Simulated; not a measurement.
**Ni₇Ge₄: single-point calculation**

The run: single-point calculation of Ni₇Ge₄ (P1, 11 atoms in the cell). Method and program: DFT PBE, scalar-relativistic, plane waves, PAW, no spin polarisation.

The structure derives from a Materials Project entry. Figures and captions count atoms from 1; the log counts them from 0 in places.

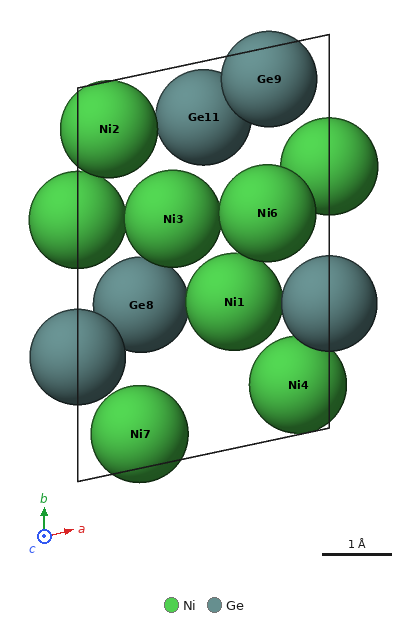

Figure 1. The input geometry (spheres-only view of the cell of the calculation, along the c axis; atoms are numbered from 1 in the order of the input).

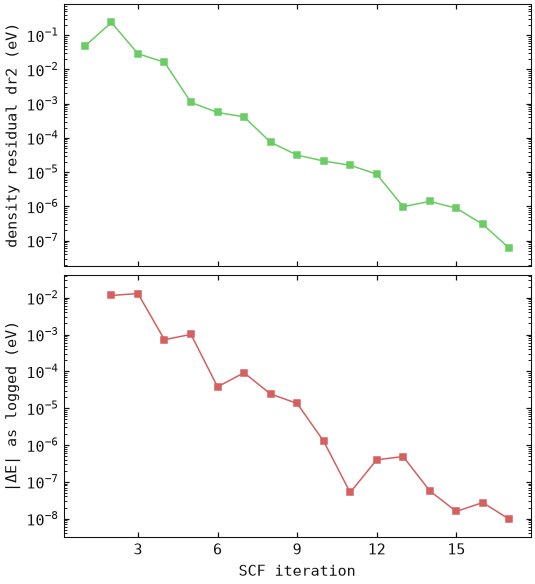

Figure 2. Convergence of the self-consistent field: density residual dr2 and size of the energy change against the SCF iteration. The residual comes down, with one marked jump up, by a factor of about 5, at step 2.

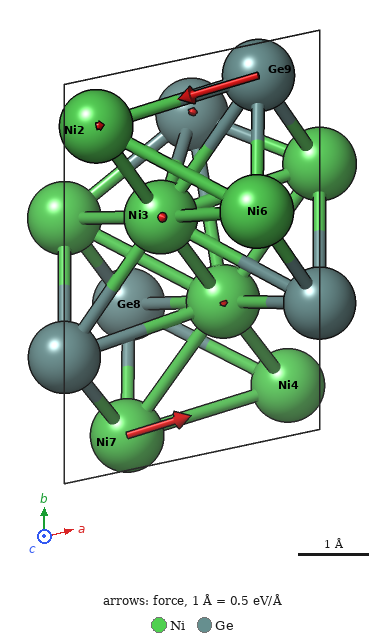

Figure 3. Forces on the atoms as red arrows (ball-and-stick view of the cell of the calculation, along the c axis; atoms are numbered from 1 in the order of the input); the smallest are left out. The largest act on Ge9 (0.65 eV/Å); Ni7 (0.52 eV/Å). The geometry is not a stationary point of this energy.

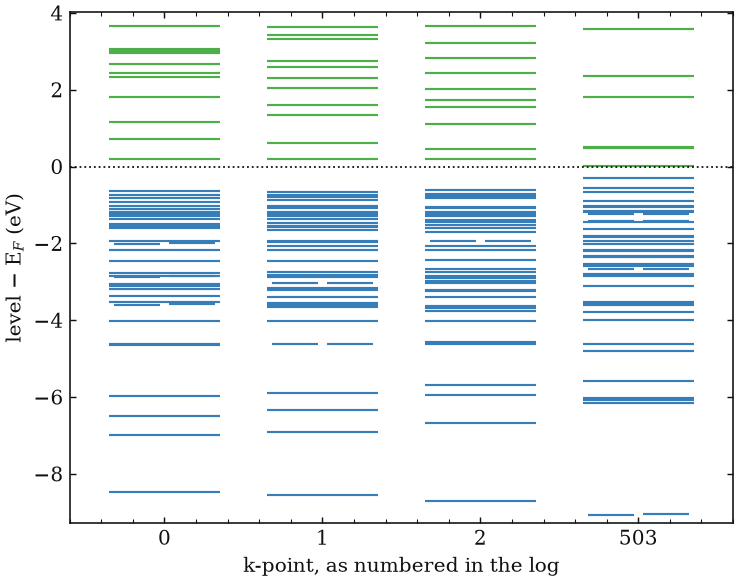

Figure 4. Kohn–Sham levels near the Fermi level (dotted) at the few k-points that the log prints; levels within 0.02 eV of each other stand side by side. The system is metallic on the full mesh.

The input and output of the run follow.

Input
```yaml
crystal:
  lattice:
    - [3.9680069546, 0.0, 0.0]
    - [1.9840034773, -5.000943, 3.4186203281]
    - [1.9840034773, -5.000943, -3.4186203281]
  atoms:
    - { symbol: Ni, position: [0.6221755, 0.372077, 0.383572] }
    - { symbol: Ni, position: [0.1244245, 0.878328, 0.872823] }
    - { symbol: Ni, position: [0.3778245, 0.616428, 0.627923] }
    - { symbol: Ni, position: [0.8755755, 0.127177, 0.121672] }
    - { symbol: Ni, position: [0.0, 0.664842, 0.335158] }
    - { symbol: Ni, position: [0.754051, 0.579367, 0.912531] }
    - { symbol: Ni, position: [0.245949, 0.087469, 0.420633] }
    - { symbol: Ge, position: [0.252039, 0.415233, 0.080689] }
    - { symbol: Ge, position: [0.7605617844, 0.919311, 0.584767] }
    - { symbol: Ge, position: [0.0, 0.3165, 0.6835] }
    - { symbol: Ge, position: [0.5, 0.857508, 0.142492] }
basis:
  ecutwfc: 500
  fft_grid_basis: typed
kpoints:
  mp_grid: { grid: [10, 10, 10] }
hamiltonian:
  xc: pbe
  pseudopotentials: { kind: paw }
scf:
  occupations: { method: gaussian, width: 0.05 }
output:
  forces: true
  stress: true
  eigenvalues: true
  bader: true
  write_density: true
  volumetric_format: npy
```

Command:
```bash
dft run input.yaml --threads 2 --pin off --max-ram 4096MiB --backend cpu --events-out ev --progress --plain --runs-dir out
```

What the program printed
```
Engine: dft, x86_64-unknown-linux-gnu
Pseudopotentials: kind: paw
Pseudopotential: Ni, paw, valence charge 18, recommended cutoff 420 eV (normal), Ni.paw
Pseudopotential: Ge, paw, valence charge 14, recommended cutoff 420 eV (normal), Ge.paw
Functional definition: PBE
  parameter kappa = 0.804
  parameter beta = 0.06672455060314922
  exchange = pbe_x(kappa = kappa, mu = beta*pi^2/3)
  correlation = pbe_c(beta = beta)
Crystal: 11 atoms, lattice volume = 135.677 Å³
Basis set: ecut = 500 eV, 3485 PW (Γ), exchange–correlation on 60×96×96 points (8 copies of the dense FFT grid, shifted against one another)
Bands: 110, of which v1, the nominal top of the filled ones, is band 91 counted from 1 (90 counted from 0)
Symmetry: 1 space group operations
Space group: P1 (ITA 1), of the structure as read, at distance tolerance 5.1e-5 Å
k-points: 504 of 1000 (time reversal used)
Non-local potential: Ni, projectors of the file, l = 0: 3, l = 1: 2, l = 2: 3, l = 3: 1
Non-local potential: Ge, projectors of the file, l = 0: 2, l = 1: 2, l = 2: 3, l = 3: 1
PAW form: soft (Blöchl's): semilocal exchange-correlation on the pseudo side does not see the compensation charge
PAW one-centre angular grid: Ni, 590 points (default); XC on 64 Gauss nodes
PAW one-centre angular grid: Ge, 590 points (default); XC on 64 Gauss nodes
Initial density: superposition of atomic densities (neutral atoms: chi_scale 0, normalization atom), corrected by the library's trained network
Initial wavefunctions: pseudopotential atomic-orbital guess
Functional: x = pbe(κ = 0.804, μ = 0.2195149727645171), c = pbe(β = 0.06672455060314922)
SCF iter   1: F=—  HF=-58061.039488 eV  |F-HF|=—  |Δ(HF+E_count)|=         —  Δρ=7.63e-3  dr2=4.80e-2  ethr=1.77e-3  ⟨swp⟩=6.2  Hψ=239061  notcnv=0  reapply=1
preconditioner: auto → Kerker (q_TF=auto, 2.865 Å⁻¹)  [metal: Δε(μ)=0.001 eV  Ē_g=14.893 eV  σ=0.050 eV  W_gap=0.01  n_scr=50 (ndim 8)  ℏωp=35.8 eV  f_vac=0.009  D(μ)=5.99/eV (n_scr^D=46)]
the mixing steps aren't corrected for partly filled atomic shells, since the memory limit or a GPU had no room for it. The iterations and, of several solutions, the one reached can differ
SCF iter   2: F=—  HF=-58061.050940 eV  |F-HF|=—  |Δ(HF+E_count)|=   1.15e-2  Δρ=1.50e-2  dr2=2.37e-1  ethr=2.64e-5  ⟨swp⟩=4.9  Hψ=134574  notcnv=0  defer=364
SCF iter   3: F=—  HF=-58061.037907 eV  |F-HF|=—  |Δ(HF+E_count)|=   1.30e-2  Δρ=5.38e-3  dr2=2.88e-2  ethr=2.64e-5  ⟨swp⟩=3.7  Hψ=128232  notcnv=0  defer=118
SCF iter   4: F=—  HF=-58061.037182 eV  |F-HF|=—  |Δ(HF+E_count)|=   7.24e-4  Δρ=3.85e-3  dr2=1.63e-2  ethr=1.58e-5  ⟨swp⟩=2.1  Hψ=108364  notcnv=0  defer=52
iter 5 solved again at ethr=6.02e-7 eV; its pass at ethr=8.97e-6 eV (dr2=1.09e-3 eV) is discarded
SCF iter   5: F=—  HF=-58061.036173 eV  |F-HF|=—  |Δ(HF+E_count)|=   1.01e-3  Δρ=7.76e-4  dr2=1.09e-3  ethr=6.02e-7  ⟨swp⟩=3.0  Hψ=208296  notcnv=0  defer=27
SCF iter   6: F=—  HF=-58061.036134 eV  |F-HF|=—  |Δ(HF+E_count)|=   3.81e-5  Δρ=6.34e-4  dr2=5.55e-4  ethr=5.98e-7  ⟨swp⟩=2.1  Hψ=101595  notcnv=0  defer=32
SCF iter   7: F=—  HF=-58061.036226 eV  |F-HF|=—  |Δ(HF+E_count)|=   9.17e-5  Δρ=5.72e-4  dr2=4.13e-4  ethr=3.05e-7  ⟨swp⟩=3.1  Hψ=107314  notcnv=0  defer=31
SCF iter   8: F=—  HF=-58061.036202 eV  |F-HF|=—  |Δ(HF+E_count)|=   2.42e-5  Δρ=2.39e-4  dr2=7.46e-5  ethr=2.27e-7  ⟨swp⟩=2.1  Hψ=101590  notcnv=0  defer=20
SCF iter   9: F=—  HF=-58061.036215 eV  |F-HF|=—  |Δ(HF+E_count)|=   1.35e-5  Δρ=1.71e-4  dr2=3.15e-5  ethr=4.10e-8  ⟨swp⟩=3.0  Hψ=113321  notcnv=0  defer=16
SCF iter  10: F=—  HF=-58061.036217 eV  |F-HF|=—  |Δ(HF+E_count)|=   1.27e-6  Δρ=1.40e-4  dr2=2.12e-5  ethr=1.73e-8  ⟨swp⟩=2.0  Hψ=101556  notcnv=0  defer=16
SCF iter  11: F=—  HF=-58061.036217 eV  |F-HF|=—  |Δ(HF+E_count)|=   5.14e-8  Δρ=1.19e-4  dr2=1.59e-5  ethr=1.17e-8  ⟨swp⟩=3.0  Hψ=108473  notcnv=0  defer=11
SCF iter  12: F=—  HF=-58061.036216 eV  |F-HF|=—  |Δ(HF+E_count)|=   3.98e-7  Δρ=8.68e-5  dr2=8.74e-6  ethr=8.75e-9  ⟨swp⟩=2.0  Hψ=101544  notcnv=0  defer=10
SCF iter  13: F=—  HF=-58061.036216 eV  |F-HF|=—  |Δ(HF+E_count)|=   4.84e-7  Δρ=2.50e-5  dr2=9.78e-7  ethr=4.80e-9  ⟨swp⟩=2.0  Hψ=101533  notcnv=0  defer=9
SCF iter  14: F=—  HF=-58061.036216 eV  |F-HF|=—  |Δ(HF+E_count)|=   5.68e-8  Δρ=3.43e-5  dr2=1.40e-6  ethr=5.37e-10  ⟨swp⟩=3.0  Hψ=105906  notcnv=0  defer=8
SCF iter  15: F=—  HF=-58061.036216 eV  |F-HF|=—  |Δ(HF+E_count)|=   1.57e-8  Δρ=2.71e-5  dr2=8.87e-7  ethr=5.37e-10  ⟨swp⟩=2.2  Hψ=101634  notcnv=0  defer=9
SCF iter  16: F=—  HF=-58061.036216 eV  |F-HF|=—  |Δ(HF+E_count)|=   2.74e-8  Δρ=1.48e-5  dr2=2.98e-7  ethr=4.87e-10  ⟨swp⟩=2.0  Hψ=101529  notcnv=0  defer=6
SCF iter  17: F=-58061.036216 eV  HF=-58061.036216 eV  |F-HF|=2.85e-8  |Δ(HF+E_count)|=   9.58e-9  Δρ=6.57e-6  dr2=5.99e-8  ethr=1.64e-10  ⟨swp⟩=2.0  Hψ=101523  notcnv=0  defer=3
SCF 1 converged in 17 iterations: F = -58061.036216 eV  dr2 = 5.99e-8
  Residual-converged pass: ⟨swp⟩=3.0  Hψ=130240  notcnv=0  max |occ|·‖R‖ = 6.3e-6 eV (tolerance 6.7e-6 eV)  dr2=6.54e-8  dr2_onsite=9.96e-9  max |Δocc| = 3.1e-10
  greatest PAW one-centre occupation: 1.001 electrons in one spin orbital (limit 2), on the Ni atom at site 4 (counted from 0), in its partial waves of l = 1
SCF converged after 17 iterations
Free energy (F): -58061.036216 eV
Harris-Foulkes:  -58061.036216 eV  (|F-HF|=2.85e-8)
Internal energy: -58061.028669 eV  (E = F + TS)
E sigma→0 (E₀):  -58061.032442 eV
Entropy (-TS):   -0.007547 eV (-0.686 meV/atom)
Fermi energy:    16.820888 eV
--- Per-component energies (eV) ---
  E_band       = -2327.193965
  E_kinetic    = 2444.235531
  E_local      = -34183.147534  (includes V_loc(G=0)·N_el)
  E_nonlocal   = 6158.319166
  E_hartree    = 14638.078790
  E_xc         = -900.061283
  E_vxc        = -1030.160416  (∫ρ·V_xc dr)
  E_paw        = -19522.414526  (= ΣΔE_a)
  E_vpaw       = -4992.603097  (= ΣTr[D̂ρ^β])
  E_aug_tail   = 0.001675  (compensation charges beyond the density's cutoff)
  E_ewald      = -26696.040488
  E_smearing   = -0.007547  (= −TS)
  E_closure    = -0.000000  (closes the sum)
  Σ components = -58061.036216   (vs F -58061.036216, Δ=0.00e0)
--- Forces (eV/Å), atoms counted from 1 ---
  atom   1  Ni     0.00134895     0.03562874    -0.02929622
  atom   2  Ni     0.06703395     0.00829359     0.00299750
  atom   3  Ni     0.04617722    -0.03117213    -0.03339577
  atom   4  Ni     0.00253473    -0.01466370     0.00905016
  atom   5  Ni    -0.00630315    -0.00063677    -0.00130430
  atom   6  Ni    -0.01699170     0.02447563     0.00685404
  atom   7  Ni     0.51571268    -0.02510785     0.03696547
  atom   8  Ge     0.00097823    -0.03349210    -0.00357230
  atom   9  Ge    -0.64914770     0.03678996    -0.03434900
  atom  10  Ge     0.02192706    -0.00072296    -0.01469915
  atom  11  Ge     0.01673588     0.00060670     0.06073892
  max |Σ_I F_I| component: 1.06e-5 eV/Å
--- Stress (GPa, compression-positive) ---
        1.465266      -0.083704       0.625444
       -0.083704       2.173161       0.001471
        0.625444       0.001471       2.082271
  P = ⅓ Tr σ = 1.9069 GPa (19.069 kbar)
--- Band table (eV; the first three rows and the last of 504) ---
  k-point 0: bands = ["-86.6438", "-86.6421", "-86.4617", "-86.4125", "-86.4070", "-86.2059", "-86.1987", "-47.1361", "-47.1220", "-47.1056", "-47.0963", "-46.9705", "-46.9691", "-46.9263", "-46.8849", "-46.8845", "-46.8493", "-46.8335", "-46.8272", "-46.8250", "-46.7810", "-46.7749", "-46.7080", "-46.6386", "-46.6206", "-46.6167", "-46.5526", "-46.5457", "-8.0304", "-8.0251", "-8.0087", "-8.0058", "-7.9952", "-7.9916", "-7.9886", "-7.9784", "-7.9755", "-7.9587", "-7.9585", "-7.9572", "-7.9544", "-7.9515", "-7.9510", "-7.9489", "-7.9336", "-7.9118", "-7.9107", "-7.9014", "4.1290", "7.1283", "7.5244", "8.3477", "9.8266", "10.3379", "10.8397", "12.1785", "12.2075", "12.8019", "13.2151", "13.2307", "13.2872", "13.4383", "13.6212", "13.7159", "13.7373", "13.7652", "13.9520", "13.9679", "13.9807", "14.0548", "14.3579", "14.6365", "14.8003", "14.8185", "14.8745", "15.2145", "15.2376", "15.2715", "15.3258", "15.4681", "15.5229", "15.5877", "15.6394", "15.7215", "15.7861", "15.9104", "15.9918", "16.0727", "16.1726", "17.0296", "17.5312", "17.9798", "18.6277", "19.1541", "19.2688", "19.4962", "19.7664", "19.8413", "19.8767", "20.4850", "21.4613", "21.9631", "22.1528", "23.0675", "23.1170", "23.6428", "24.1644", "25.6504", "25.7775", "26.4134"]
  k-point 1: bands = ["-86.6438", "-86.6421", "-86.4617", "-86.4126", "-86.4069", "-86.2059", "-86.1987", "-47.1361", "-47.1220", "-47.1056", "-47.0963", "-46.9705", "-46.9692", "-46.9264", "-46.8847", "-46.8845", "-46.8492", "-46.8337", "-46.8273", "-46.8250", "-46.7810", "-46.7749", "-46.7078", "-46.6387", "-46.6206", "-46.6167", "-46.5527", "-46.5457", "-8.0302", "-8.0251", "-8.0086", "-8.0056", "-7.9953", "-7.9919", "-7.9888", "-7.9787", "-7.9753", "-7.9591", "-7.9586", "-7.9568", "-7.9545", "-7.9516", "-7.9509", "-7.9485", "-7.9335", "-7.9117", "-7.9107", "-7.9014", "4.1743", "7.0066", "7.4691", "8.2815", "9.9178", "10.4895", "10.9288", "12.1897", "12.2089", "12.7989", "13.1716", "13.2216", "13.2626", "13.4293", "13.6068", "13.6684", "13.7822", "13.7885", "13.9346", "13.9705", "14.0081", "14.0865", "14.3644", "14.6490", "14.7626", "14.8488", "14.8778", "15.1819", "15.2377", "15.2838", "15.3401", "15.4584", "15.5253", "15.5846", "15.6386", "15.7293", "15.7841", "15.9427", "16.0328", "16.0691", "16.1669", "17.0266", "17.4215", "18.1512", "18.4185", "18.8654", "19.1386", "19.4092", "19.5744", "20.1371", "20.2451", "20.4646", "21.6789", "21.9593", "22.1913", "22.3793", "23.0585", "23.9529", "24.7757", "25.2419", "25.3938", "26.1189"]
  k-point 2: bands = ["-86.6438", "-86.6421", "-86.4617", "-86.4126", "-86.4069", "-86.2059", "-86.1987", "-47.1361", "-47.1220", "-47.1056", "-47.0963", "-46.9704", "-46.9692", "-46.9265", "-46.8846", "-46.8840", "-46.8492", "-46.8340", "-46.8276", "-46.8250", "-46.7809", "-46.7750", "-46.7073", "-46.6389", "-46.6206", "-46.6167", "-46.5528", "-46.5456", "-8.0297", "-8.0253", "-8.0085", "-8.0051", "-7.9957", "-7.9924", "-7.9896", "-7.9794", "-7.9750", "-7.9596", "-7.9585", "-7.9567", "-7.9541", "-7.9520", "-7.9503", "-7.9478", "-7.9332", "-7.9117", "-7.9108", "-7.9014", "4.3094", "6.6425", "7.4188", "8.1187", "10.1321", "10.8674", "11.1309", "12.1963", "12.2524", "12.8100", "13.0580", "13.1514", "13.2008", "13.4344", "13.5862", "13.6149", "13.7850", "13.8431", "13.9248", "13.9746", "14.0770", "14.1519", "14.3818", "14.6565", "14.7401", "14.8808", "14.8935", "15.1185", "15.2334", "15.3014", "15.3698", "15.4382", "15.5462", "15.5908", "15.6380", "15.7354", "15.7796", "16.0070", "16.0578", "16.1096", "16.2184", "17.0278", "17.2659", "17.9383", "18.3625", "18.5454", "18.8283", "19.2535", "19.6573", "20.0430", "20.4839", "20.9159", "21.3391", "21.8412", "22.3475", "22.5613", "23.0626", "24.1965", "24.3107", "25.0181", "25.7203", "25.9522"]
  k-point 503: bands = ["-86.6437", "-86.6420", "-86.4616", "-86.4126", "-86.4069", "-86.2060", "-86.1987", "-47.1364", "-47.1223", "-47.1063", "-47.0969", "-46.9710", "-46.9701", "-46.9270", "-46.8855", "-46.8819", "-46.8498", "-46.8344", "-46.8285", "-46.8247", "-46.7807", "-46.7754", "-46.7044", "-46.6397", "-46.6221", "-46.6151", "-46.5520", "-46.5456", "-8.0255", "-8.0233", "-8.0089", "-8.0066", "-7.9959", "-7.9933", "-7.9891", "-7.9804", "-7.9780", "-7.9599", "-7.9575", "-7.9548", "-7.9525", "-7.9509", "-7.9469", "-7.9456", "-7.9390", "-7.9135", "-7.9092", "-7.9005", "6.4461", "6.4689", "7.7496", "7.7666", "10.6730", "10.7360", "10.8057", "11.2369", "12.0104", "12.1932", "12.8314", "13.0308", "13.2152", "13.2595", "13.2893", "13.7144", "13.9818", "14.0331", "14.1449", "14.1485", "14.2384", "14.2743", "14.4545", "14.4975", "14.6142", "14.6471", "14.8104", "14.8812", "14.9787", "15.0035", "15.2025", "15.3765", "15.4138", "15.4159", "15.5871", "15.5948", "15.6406", "15.6705", "15.7569", "15.7947", "15.9296", "16.1514", "16.2688", "16.5333", "16.8450", "17.2907", "17.3273", "18.6430", "19.1826", "20.4078", "20.9697", "22.7819", "22.8867", "23.2251", "23.3551", "23.5125", "23.6060", "24.5308", "24.7019", "25.0398", "25.0900", "27.6229"]
--- Bader charges: 11 sites ---
  site symbol  charge [e]  shift [e]
     0     Ni     -0.0380     0.0011
     1     Ni     -0.0534     0.0027
     2     Ni     -0.0383     0.0011
     3     Ni     -0.0532     0.0027
     4     Ni     -0.1597     0.0028
     5     Ni     -0.2217     0.0037
     6     Ni     -0.2227     0.0037
     7     Ge      0.2111     0.0045
     8     Ge      0.2123     0.0045
     9     Ge      0.1940     0.0044
    10     Ge      0.1697     0.0044
  estimated error of the sums over rays = 7.0e-4 e
```

Key numbers

| quantity | value |
| --- | --- |
| outcome | converged |
| space group (tolerance 0.01 Å) | P1 (1) |
| electrons treated | 182 |
| free energy | −58061.0362 eV |
| Fermi energy | 16.821 eV |
| gap on the k-point mesh | none (metallic) |
| pressure | 1.91 GPa |
| largest force (length of the vector) | 0.651 eV/Å |
| hardware | 2 threads of Intel Xeon (Granite Rapids), 32 GiB of memory available, shared host |
| wall time | 12 min (CPU time 24 min) |
| peak memory | 3.8 GiB |

Remarks

The run has no spin polarisation, so a magnetic state may lie lower.
